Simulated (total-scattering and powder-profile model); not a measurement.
# Li₂TiFeO₄: the same G(r) from short and from long data

Li₂TiFeO₄ (space group I4/mmm, No. 139), a = 4.244 Å and c = 8.030 Å (computed by DFT). G(r) was computed from the structure for X-rays, with the data cut at Q = 8 and 24 Å⁻¹.

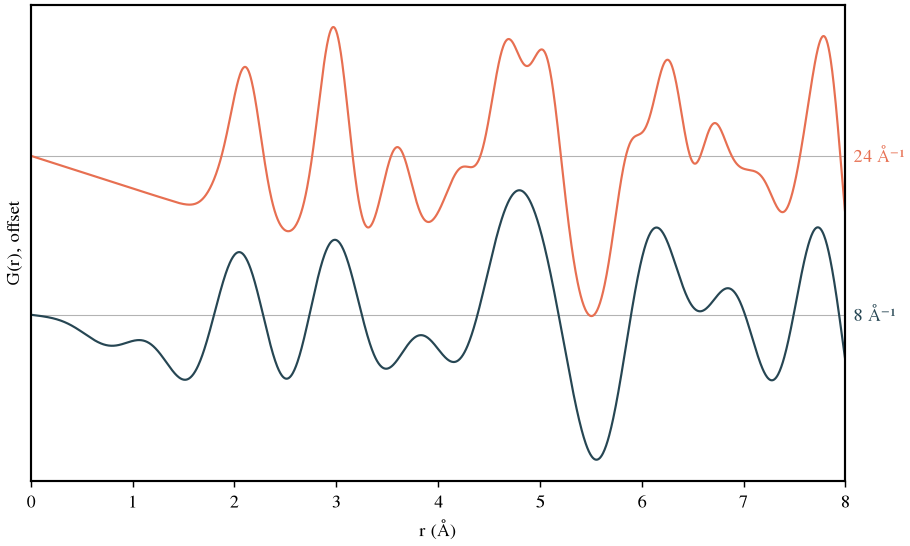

Two distances can be told apart only if they differ by about π/Q_max, which is 0.39 Å at 8 Å⁻¹ and 0.13 Å at 24 Å⁻¹. Thermal motion sets another limit: the pairs at the first distance alone give a peak about 0.33 Å wide, however far the data go. The cut also leaves ripples around every peak, with a period of about 2π/Q_max, 0.79 Å in the lowest curve. They are no distances, though they look like small peaks. Whether Li₂TiFeO₄ takes this structure at room conditions isn't tested here.
